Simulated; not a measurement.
# Magnetic state of TlFe2Se2 from several starts, part 2 of 2

Aim: find out whether TlFe2Se2 carries moments, and which collinear order costs least.

Plane-wave spin-polarised DFT; first run at PBEsol with U = 4.5 eV on Fe d; each input names its own settings.

So far, largest site moment (μB): step 2 (run 1 (ferro ++)) 3.03; step 3 (start 2: antiferro +−) 2.86.

In doubt: warnings of the run leave room for a lower electronic state (step 8), so energies may not be the lowest and differences between runs may mislead; couplings from runs with rigid moments are approximate, which bears on exchange couplings and what follows from them.

**4. Order 3, typed as antiferro q=(0,0,1/2) +−+−**

Level of this step: PBEsol with U = 4.5 eV on Fe d; plane-wave spin-polarised DFT, collinear, PAW, self-consistent single point; PAW set soft_1.

Wavevectors q are in fractions of the reciprocal vectors of the first cell as typed.

The shells start from the occupation matrices of the lowest run so far, in the hope that the orders share one orbital state.

The cell is doubled to 10 atoms to hold this order.

Contents of input.yaml:

```yaml
crystal:
  lattice:
    - [-1.851346, 1.851346, 7.694233]
    - [1.851346, -1.851346, 7.694233]
    - [3.702692, 3.702692, -15.388466]
  atoms:
    - { symbol: Tl, position: [0.0, 0.0, 0.0] }
    - { symbol: Tl, position: [0.0, 0.0, 0.5] }
    - { symbol: Fe, position: [0.75, 0.25, 0.25], spin: 4.0 }
    - { symbol: Fe, position: [0.75, 0.25, 0.75], spin: -4.0 }
    - { symbol: Fe, position: [0.25, 0.75, 0.25], spin: 4.0 }
    - { symbol: Fe, position: [0.25, 0.75, 0.75], spin: -4.0 }
    - { symbol: Se, position: [0.642695, 0.642695, 0.0] }
    - { symbol: Se, position: [0.642695, 0.642695, 0.5] }
    - { symbol: Se, position: [0.357305, 0.357305, 0.0] }
    - { symbol: Se, position: [0.357305, 0.357305, 0.5] }
magnetization:
  spin_polarized: true
kpoints:
  mp_grid: { grid: [10, 10, 5] }
hamiltonian:
  xc: pbesol
  hubbard:
    occupation_matrices:
      a1_more:
        matrix:
          - [0.9811, 0.0, 0.0, 0.0, 0.0]
          - [0.0, 0.9806, 0.0, 0.0, 0.0]
          - [0.0, 0.0, 0.9806, 0.0, 0.0]
          - [0.0, 0.0, 0.0, 0.9909, 0.0]
          - [0.0, 0.0, 0.0, 0.0, 0.9811]
      a1_less:
        matrix:
          - [0.8757, 0.0, 0.0, 0.0, 0.0]
          - [0.0, 0.1065, 0.0, 0.0, 0.0]
          - [0.0, 0.0, 0.1065, 0.0, 0.0]
          - [0.0, 0.0, 0.0, 0.0627, 0.0]
          - [0.0, 0.0, 0.0, 0.0, 0.6239]
      a2_more:
        matrix:
          - [0.9811, 0.0, 0.0, 0.0, 0.0]
          - [0.0, 0.9806, 0.0, 0.0, 0.0]
          - [0.0, 0.0, 0.9806, 0.0, 0.0]
          - [0.0, 0.0, 0.0, 0.9909, 0.0]
          - [0.0, 0.0, 0.0, 0.0, 0.9811]
      a2_less:
        matrix:
          - [0.8757, 0.0, 0.0, 0.0, 0.0]
          - [0.0, 0.1065, 0.0, 0.0, 0.0]
          - [0.0, 0.0, 0.1065, 0.0, 0.0]
          - [0.0, 0.0, 0.0, 0.0627, 0.0]
          - [0.0, 0.0, 0.0, 0.0, 0.6239]
    sites:
      - { site: 2, l: d, u_eff: 4.5, starting_ns: [{ spin: up, occupation_matrix: a1_more }, { spin: down, occupation_matrix: a1_less }] }
      - { site: 3, l: d, u_eff: 4.5, starting_ns: [{ spin: up, occupation_matrix: a1_less }, { spin: down, occupation_matrix: a1_more }] }
      - { site: 4, l: d, u_eff: 4.5, starting_ns: [{ spin: up, occupation_matrix: a2_more }, { spin: down, occupation_matrix: a2_less }] }
      - { site: 5, l: d, u_eff: 4.5, starting_ns: [{ spin: up, occupation_matrix: a2_less }, { spin: down, occupation_matrix: a2_more }] }
    projectors: ortho-atomic
  pseudopotentials: { kind: paw, paw: { folder: soft_1 }, xc_functional: pbe }
scf:
  occupations: { method: fermi_dirac, width: 0.05 }
  lower_state_search: "off"
checkpoint:
  write: ground.run
  compress: false
  write_wavefunctions: false
  write_every: 100000
```

Launch:

```sh
$ dft run input.yaml --threads 4 --pin off --max-ram 8192MiB --backend cpu --events-out ev --progress --plain --runs-dir out
```

Numbers of over 12 decimals in the logs are rounded to 6 here.

The log of the run:

```text
[...]
Crystal: 10 atoms, lattice volume = 210.975 Å³
Basis set: ecut = 420 eV, 4149 PW (Γ), FFT grids on a1+a2+a3, a2, −a1+a2
Bands: 102, of which v1, the nominal top of the filled ones, is band 77 counted from 1 (76 counted from 0)
Symmetry: 8 space group operations
[...]
k-points: 93 of 500
[...]
Starting moments: Σ|m| = 16 μB on 4 of 10 sites
[...]
Free energy (F): -62080.212209 eV
[...]
Internal energy: -62080.191101 eV  (E = F + TS)
E sigma→0 (E₀):  -62080.201655 eV
Entropy (-TS):   -0.021108 eV (-2.111 meV/atom)
Fermi energy:    10.543343 eV
[...]
--- Specified on-site occupations, and those of the state reported ---
  electrons in the specified blocks: 26.7584 specified, 26.7693 found
[...]
Occupation matrices written to <dir>
[key lines of the parts left out:]
SCF converged after 17 iterations
Magnetization: 0.0000 μB (77.0000 up, 77.0000 down)
```

The job ended after 52 s (4 threads of Arm Neoverse V2, shared host; peak memory 2.9 GiB).

Site moment by atom:

```tsv
atom	site moment (μB)
Tl1	0.00
Tl2	0.00
Fe3	2.98
Fe4	-2.98
Fe5	2.98
Fe6	-2.98
Se7	0.00
Se8	0.00
Se9	0.00
Se10	0.00
```

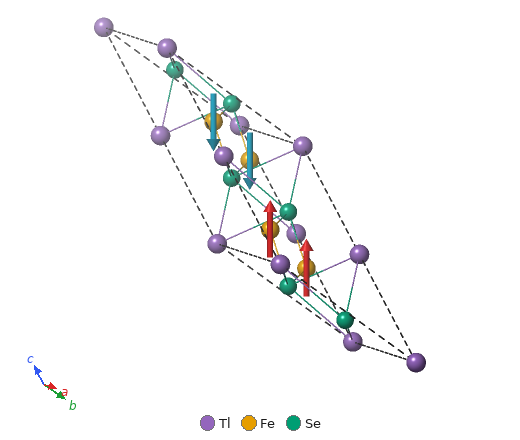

Site moment as arrows, the longest 2.98 μB. Up and down stand for the sign. Arrows give size and sign along the axis of quantisation, drawn up and down the page. The two directions have two colours. Bonds to atoms that aren't drawn are left out. Some periodic images of atoms are drawn too.

The run ends antiferromagnetic, with moments up to 2.98 μB, 2.89 meV an atom above the first run in free energy.

**5. Start 4: antiferro q=(0,1/2,0) +−+−**

The density is converged from the given moments; the state reached depends on that start.

The shells start from the occupation matrices of the lowest run so far, in the hope that the orders share one orbital state.

The cell is doubled to 10 atoms to hold this order.

This run holds the same structure in another cell (b 8.127 → 16.255 Å, c 16.255 → 8.127 Å).

input.yaml, the sections that differ from step 4:

```yaml
crystal:
  lattice:
    - [-1.851346, 1.851346, 7.694233]
    - [3.702692, -3.702692, 15.388466]
    - [1.851346, 1.851346, -7.694233]
  atoms:
    - { symbol: Tl, position: [0.0, 0.0, 0.0] }
    - { symbol: Tl, position: [0.0, 0.5, 0.0] }
    - { symbol: Fe, position: [0.75, 0.125, 0.5], spin: 4.0 }
    - { symbol: Fe, position: [0.75, 0.625, 0.5], spin: -4.0 }
    - { symbol: Fe, position: [0.25, 0.375, 0.5], spin: 4.0 }
    - { symbol: Fe, position: [0.25, 0.875, 0.5], spin: -4.0 }
    - { symbol: Se, position: [0.642695, 0.3213475, 0.0] }
    - { symbol: Se, position: [0.642695, 0.8213475, 0.0] }
    - { symbol: Se, position: [0.357305, 0.1786525, 0.0] }
    - { symbol: Se, position: [0.357305, 0.6786525, 0.0] }
kpoints:
  mp_grid: { grid: [10, 5, 10] }
# magnetization, hamiltonian, scf, checkpoint: as in step 4
```

The log of the run:

```text
[...]
Crystal: 10 atoms, lattice volume = 210.975 Å³
Basis set: ecut = 420 eV, 4149 PW (Γ), FFT grids on a1+a3, a2+2a3, a3
Bands: 102, of which v1, the nominal top of the filled ones, is band 77 counted from 1 (76 counted from 0)
Symmetry: 4 space group operations
[...]
k-points: 141 of 500
[...]
Starting moments: Σ|m| = 16 μB on 4 of 10 sites
[...]
Free energy (F): -62080.260922 eV
[...]
Internal energy: -62080.248772 eV  (E = F + TS)
E sigma→0 (E₀):  -62080.254847 eV
Entropy (-TS):   -0.012150 eV (-1.215 meV/atom)
Fermi energy:    10.627448 eV
[...]
--- Specified on-site occupations, and those of the state reported ---
  electrons in the specified blocks: 26.7584 specified, 26.7778 found
[...]
Occupation matrices written to <dir>
[key lines of the parts left out:]
SCF converged after 22 iterations
Magnetization: 0.0000 μB (77.0000 up, 77.0000 down)
```

The job ended after 81 s (4 threads; peak memory 4 GiB).

The run ends antiferromagnetic, with moments up to 2.99 μB, 1.98 meV an atom below the first run in free energy.

**6. Start 5: ferro ++**

The same order again, its shells started from the orbital state of the lowest run.

Contents of input.yaml:

```yaml
crystal:
  lattice:
    - [-1.851346, 1.851346, 7.694233]
    - [1.851346, -1.851346, 7.694233]
    - [1.851346, 1.851346, -7.694233]
  atoms:
    - { symbol: Tl, position: [0.0, 0.0, 0.0] }
    - { symbol: Fe, position: [0.75, 0.25, 0.5], spin: 4.0 }
    - { symbol: Fe, position: [0.25, 0.75, 0.5], spin: 4.0 }
    - { symbol: Se, position: [0.642695, 0.642695, 0.0] }
    - { symbol: Se, position: [0.357305, 0.357305, 0.0] }
magnetization:
  spin_polarized: true
kpoints:
  mp_grid: { grid: [10, 10, 10] }
hamiltonian:
  xc: pbesol
  hubbard:
    occupation_matrices:
      a1_more:
        matrix:
          - [0.971, 0.0051, 0.0, 0.0005, 0.0]
          - [0.0051, 0.9783, 0.0, -0.0031, 0.0]
          - [0.0, 0.0, 0.9814, 0.0, 0.0022]
          - [0.0005, -0.0031, 0.0, 0.988, 0.0]
          - [0.0, 0.0, 0.0022, 0.0, 0.9759]
      a1_less:
        matrix:
          - [0.9123, 0.0092, 0.0, 0.0152, 0.0]
          - [0.0092, 0.1185, 0.0, -0.0123, 0.0]
          - [0.0, 0.0, 0.1282, 0.0, 0.1032]
          - [0.0152, -0.0123, 0.0, 0.0719, 0.0]
          - [0.0, 0.0, 0.1032, 0.0, 0.5689]
      a2_more:
        matrix:
          - [0.971, 0.0051, 0.0, 0.0005, 0.0]
          - [0.0051, 0.9783, 0.0, -0.0031, 0.0]
          - [0.0, 0.0, 0.9814, 0.0, 0.0022]
          - [0.0005, -0.0031, 0.0, 0.988, 0.0]
          - [0.0, 0.0, 0.0022, 0.0, 0.9759]
      a2_less:
        matrix:
          - [0.9123, 0.0092, 0.0, 0.0152, 0.0]
          - [0.0092, 0.1185, 0.0, -0.0123, 0.0]
          - [0.0, 0.0, 0.1282, 0.0, 0.1032]
          - [0.0152, -0.0123, 0.0, 0.0719, 0.0]
          - [0.0, 0.0, 0.1032, 0.0, 0.5689]
    sites:
      - { site: 1, l: d, u_eff: 4.5, starting_ns: [{ spin: up, occupation_matrix: a1_more }, { spin: down, occupation_matrix: a1_less }] }
      - { site: 2, l: d, u_eff: 4.5, starting_ns: [{ spin: up, occupation_matrix: a2_more }, { spin: down, occupation_matrix: a2_less }] }
    projectors: ortho-atomic
  pseudopotentials: { kind: paw, paw: { folder: soft_1 }, xc_functional: pbe }
scf:
  occupations: { method: fermi_dirac, width: 0.05 }
  lower_state_search: "off"
checkpoint:
  write: ground.run
  compress: false
  write_wavefunctions: false
  write_every: 100000
```

The log of the run:

```text
Warning: crystal.symmetry: narrowed to the stabiliser of the occupation matrices — unitary ops 16 → 4; lowered by the specified shells (site 1, l: d), (site 2, l: d); largest admitted image defect 4.4e-16, smallest excluded 1.0e-1 — at a splitting's scale: the group the occupation matrices' own texture admits
[...]
Crystal: 5 atoms, lattice volume = 105.487 Å³
[...]
Free energy (F): -31040.120569 eV
[...]
Internal energy: -31040.107564 eV  (E = F + TS)
E sigma→0 (E₀):  -31040.114066 eV
Entropy (-TS):   -0.013005 eV (-2.601 meV/atom)
Fermi energy:    10.613190 eV
[...]
--- Specified on-site occupations, and those of the state reported ---
  electrons in the specified blocks: 13.3888 specified, 13.3793 found
[...]
Occupation matrices written to <dir>
[key lines of the parts left out:]
SCF converged after 27 iterations
Magnetization: 6.6806 μB (41.8403 up, 35.1597 down)
```

Elapsed: 97 s, on 4 threads; peak memory 2.3 GiB; 6.3 min of CPU time.

The run ends ferromagnetic, with moments up to 3.03 μB.

It ends on the same state as the earlier run of this order.

**7. Order 6, typed as antiferro q=(0,0,1/2) +−+−**

An open shell under U can end in several orbital states, so this order is run again from the occupation matrices of the lowest run so far.

input.yaml, as its differences from that of step 6:

```diff
@@ -4,9 +4,14 @@
     - [1.851346, -1.851346, 7.694233]
-    - [1.851346, 1.851346, -7.694233]
+    - [3.702692, 3.702692, -15.388466]
   atoms:
     - { symbol: Tl, position: [0.0, 0.0, 0.0] }
-    - { symbol: Fe, position: [0.75, 0.25, 0.5], spin: 4.0 }
-    - { symbol: Fe, position: [0.25, 0.75, 0.5], spin: 4.0 }
+    - { symbol: Tl, position: [0.0, 0.0, 0.5] }
+    - { symbol: Fe, position: [0.75, 0.25, 0.25], spin: 4.0 }
+    - { symbol: Fe, position: [0.75, 0.25, 0.75], spin: -4.0 }
+    - { symbol: Fe, position: [0.25, 0.75, 0.25], spin: 4.0 }
+    - { symbol: Fe, position: [0.25, 0.75, 0.75], spin: -4.0 }
     - { symbol: Se, position: [0.642695, 0.642695, 0.0] }
+    - { symbol: Se, position: [0.642695, 0.642695, 0.5] }
     - { symbol: Se, position: [0.357305, 0.357305, 0.0] }
+    - { symbol: Se, position: [0.357305, 0.357305, 0.5] }
 magnetization:
@@ -14,3 +19,3 @@
 kpoints:
-  mp_grid: { grid: [10, 10, 10] }
+  mp_grid: { grid: [10, 10, 5] }
 hamiltonian:
@@ -48,4 +53,6 @@
     sites:
-      - { site: 1, l: d, u_eff: 4.5, starting_ns: [{ spin: up, occupation_matrix: a1_more }, { spin: down, occupation_matrix: a1_less }] }
-      - { site: 2, l: d, u_eff: 4.5, starting_ns: [{ spin: up, occupation_matrix: a2_more }, { spin: down, occupation_matrix: a2_less }] }
+      - { site: 2, l: d, u_eff: 4.5, starting_ns: [{ spin: up, occupation_matrix: a1_more }, { spin: down, occupation_matrix: a1_less }] }
+      - { site: 3, l: d, u_eff: 4.5, starting_ns: [{ spin: up, occupation_matrix: a1_less }, { spin: down, occupation_matrix: a1_more }] }
+      - { site: 4, l: d, u_eff: 4.5, starting_ns: [{ spin: up, occupation_matrix: a2_more }, { spin: down, occupation_matrix: a2_less }] }
+      - { site: 5, l: d, u_eff: 4.5, starting_ns: [{ spin: up, occupation_matrix: a2_less }, { spin: down, occupation_matrix: a2_more }] }
     projectors: ortho-atomic
```

The log of the run:

```text
Warning: crystal.symmetry: narrowed to the stabiliser of the occupation matrices — unitary ops 8 → 2, anti-unitary 8 → 2; lowered by the specified shells (site 2, l: d), (site 3, l: d), (site 4, l: d), (site 5, l: d); largest admitted image defect 4.4e-16, smallest excluded 1.0e-1 — at a splitting's scale: the group the occupation matrices' own texture admits
[...]
SCF iter  35: F=—  HF=-62080.214011 eV  |F-HF|=—  |Δ(HF+E_count)|=   2.37e-4  Δρ=5.56e-5 (↑5.56e-5 ↓5.56e-5)  dr2=2.30e-6  dr2_m=3.35e-6  M=0.000 μB ∫|m|=12.935 μB  β_m=0.19  ethr=1.58e-9  ⟨swp⟩=3.8  Hψ=60644  notcnv=0  defer=4164
SCF iter  36: F=—  HF=-62080.213679 eV  |F-HF|=—  |Δ(HF+E_count)|=   3.32e-4  Δρ=5.11e-5 (↑5.11e-5 ↓5.11e-5)  dr2=1.80e-6  dr2_m=2.88e-6  M=0.000 μB ∫|m|=12.935 μB  β_m=1.00  ethr=1.49e-9  ⟨swp⟩=4.0  Hψ=63173  notcnv=0  defer=4164
Error: SIGTERM received: cancelled by the caller after 36 completed SCF iterations
```

Run time: 4.1 min. Hardware: 4 threads; peak memory 6.3 GiB.

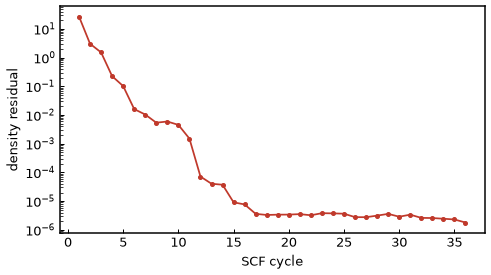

Residual by cycle in this run.

The run was cut off at its time limit.

After 36 cycles the residual stands at 1.8e-6.

The program's message: “Error: SIGTERM received: cancelled by the caller after 36 completed SCF iterations”

**8. Order 7, typed as antiferro +−**

The same order again, its shells started from the orbital state of the lowest run.

Contents of input.yaml:

```yaml
crystal:
  lattice:
    - [-1.851346, 1.851346, 7.694233]
    - [1.851346, -1.851346, 7.694233]
    - [1.851346, 1.851346, -7.694233]
  atoms:
    - { symbol: Tl, position: [0.0, 0.0, 0.0] }
    - { symbol: Fe, position: [0.75, 0.25, 0.5], spin: 4.0 }
    - { symbol: Fe, position: [0.25, 0.75, 0.5], spin: -4.0 }
    - { symbol: Se, position: [0.642695, 0.642695, 0.0] }
    - { symbol: Se, position: [0.357305, 0.357305, 0.0] }
magnetization:
  spin_polarized: true
kpoints:
  mp_grid: { grid: [10, 10, 10] }
hamiltonian:
  xc: pbesol
  hubbard:
    occupation_matrices:
      a1_more:
        matrix:
          - [0.971, 0.0051, 0.0, 0.0005, 0.0]
          - [0.0051, 0.9783, 0.0, -0.0031, 0.0]
          - [0.0, 0.0, 0.9814, 0.0, 0.0022]
          - [0.0005, -0.0031, 0.0, 0.988, 0.0]
          - [0.0, 0.0, 0.0022, 0.0, 0.9759]
      a1_less:
        matrix:
          - [0.9123, 0.0092, 0.0, 0.0152, 0.0]
          - [0.0092, 0.1185, 0.0, -0.0123, 0.0]
          - [0.0, 0.0, 0.1282, 0.0, 0.1032]
          - [0.0152, -0.0123, 0.0, 0.0719, 0.0]
          - [0.0, 0.0, 0.1032, 0.0, 0.5689]
      a2_more:
        matrix:
          - [0.971, 0.0051, 0.0, 0.0005, 0.0]
          - [0.0051, 0.9783, 0.0, -0.0031, 0.0]
          - [0.0, 0.0, 0.9814, 0.0, 0.0022]
          - [0.0005, -0.0031, 0.0, 0.988, 0.0]
          - [0.0, 0.0, 0.0022, 0.0, 0.9759]
      a2_less:
        matrix:
          - [0.9123, 0.0092, 0.0, 0.0152, 0.0]
          - [0.0092, 0.1185, 0.0, -0.0123, 0.0]
          - [0.0, 0.0, 0.1282, 0.0, 0.1032]
          - [0.0152, -0.0123, 0.0, 0.0719, 0.0]
          - [0.0, 0.0, 0.1032, 0.0, 0.5689]
    sites:
      - { site: 1, l: d, u_eff: 4.5, starting_ns: [{ spin: up, occupation_matrix: a1_more }, { spin: down, occupation_matrix: a1_less }] }
      - { site: 2, l: d, u_eff: 4.5, starting_ns: [{ spin: up, occupation_matrix: a2_less }, { spin: down, occupation_matrix: a2_more }] }
    projectors: ortho-atomic
  pseudopotentials: { kind: paw, paw: { folder: soft_1 }, xc_functional: pbe }
scf:
  occupations: { method: fermi_dirac, width: 0.05 }
  lower_state_search: "off"
checkpoint:
  write: ground.run
  compress: false
  write_wavefunctions: false
  write_every: 100000
```

The log of the run:

```text
[...]
Crystal: 5 atoms, lattice volume = 105.487 Å³
Basis set: ecut = 420 eV, 2077 PW (Γ), FFT grids on a1+a3, a2+a3, a3
Bands: 51, of which v1, the nominal top of the filled ones, is band 39 counted from 1 (38 counted from 0)
Symmetry: 2 space group operations
k-points: 282 of 1000 (time reversal used)
[...]
Free energy (F): -31039.878289 eV
[...]
Internal energy: -31039.846834 eV  (E = F + TS)
E sigma→0 (E₀):  -31039.862562 eV
Entropy (-TS):   -0.031455 eV (-6.291 meV/atom)
Fermi energy:    10.606862 eV
[...]
--- Specified on-site occupations, and those of the state reported ---
  electrons in the specified blocks: 13.3888 specified, 13.4521 found
[...]
Occupation matrices written to <dir>
[key lines of the parts left out:]
SCF converged after 39 iterations
Magnetization: -0.0002 μB (38.4999 up, 38.5001 down)
```

It took 3.6 min on 4 threads; peak memory 2.4 GiB.

The run ends antiferromagnetic, with moments up to 2.86 μB, 48.5 meV an atom above the first run in free energy.

It ends on the same state as the earlier run of this order.

**9. Ranking**

Lowest of the starts tried; no proof of the ground state. Ranking, by row:

```tsv
typed order	final state	order kept	energy over the lowest (meV an atom)	energy (meV a magnetic atom)	largest moment (μB)	net moment (μB a cell)	atoms
antiferro q=(0,1/2,0) +-+-	antiferromagnetic	yes	0	0	2.987	0	10
ferro ++	ferromagnetic	yes	1.978	4.946	3.035	6.681	5
antiferro q=(0,0,1/2) +-+-	antiferromagnetic	yes	4.871	12.18	2.979	0	10
antiferro +-	antiferromagnetic	yes	50.43	126.1	2.862	0	5
```

**10. Do the couplings give these energies?**

Couplings from a run on the lowest state (rigid moments), the nearest shells, then any above a tenth of the largest J:

```tsv
pair	distance (Å)	mean J (meV)	range within the shell (meV)
Fe–Fe	2.62	11.2	26
Fe–Fe	3.70	-2.86	1.4
Fe–Fe	5.24	0.314	0
Fe–Fe	5.85	0.315	1.1
Fe–Fe	7.41	0.644	1.1
Fe–Fe	7.69	-0.0890	0.55
Fe–Fe	7.85	0.202	0.42
Fe–Fe	8.13	-0.231	0.30
```

With E = −Σ J e·e over ordered pairs, summed pair by pair out to 10.68 Å, the orders cost (meV a magnetic atom):

```tsv
typed order	self-consistent	from the couplings
antiferro q=(0,1/2,0) +-+-	0.0	0.0
ferro ++	4.9	18.3
antiferro q=(0,0,1/2) +-+-	12.2	39.3
antiferro +-	126.1	112.2
```

**11. Summary of results**

```json
{
 "lowest state found": "antiferromagnetic (typed antiferro q=(0,1/2,0) +−+−)",
 "largest site moment in that state": "2.99 μB",
 "net moment a cell in that state": "0 μB",
 "next state": "ferromagnetic, 4.95 meV a magnetic atom higher"
}
```

In words: Of the runs that finished, the antiferromagnetic state from the start «antiferro q=(0,1/2,0) +−+−» lies lowest, with moments up to 2.99 μB, 4.9 meV a magnetic atom below the next, a ferromagnetic state. The moments on Fe change by no more than 6 % between the orders, so they keep their size. The couplings rank the orders as the self-consistent runs do; the largest miss is 27.1 meV, on an order at 12.2 meV. These are free energies at a smearing of 0.05 eV; extrapolated to zero width the step to the next state is 6.68 meV a magnetic atom.

To bear in mind: Only free energies at a smearing of 0.05 eV are compared; with states at the Fermi level the differences shift at zero width. Only 4 distinct collinear end states were compared; further patterns, canted and longer-period orders are not in the ranking. The cell is a computed entry of a database, at its computed volume; whether it is the phase that this substance takes at low temperature was not checked, so the results belong to this structure alone. The program's own search for lower states was off in the run that this rests on. This state has no gap, for one spin at least. Whether the real crystal is a metal was not checked: correlation or a distortion that this level or cell lacks can open a gap in such compounds, and a U can create order in a metal.

[Logs and program files are shortened in this print: banners, set-up blocks, solver, clock and traceback lines can be left out without a mark of their own.]

[Logs are printed without paths, hosts, clocks, repeated set-up lines and the standing remarks that a program may print on its own settings, such as how far it seeks lower states.]

[Hosts, paths, dates, database ids (printed as entryN), source tags and the programs' standing remarks are cut or masked in the printed files.]

[Where a cell is said to come from a database of computed structures, the database is the Materials Project.]
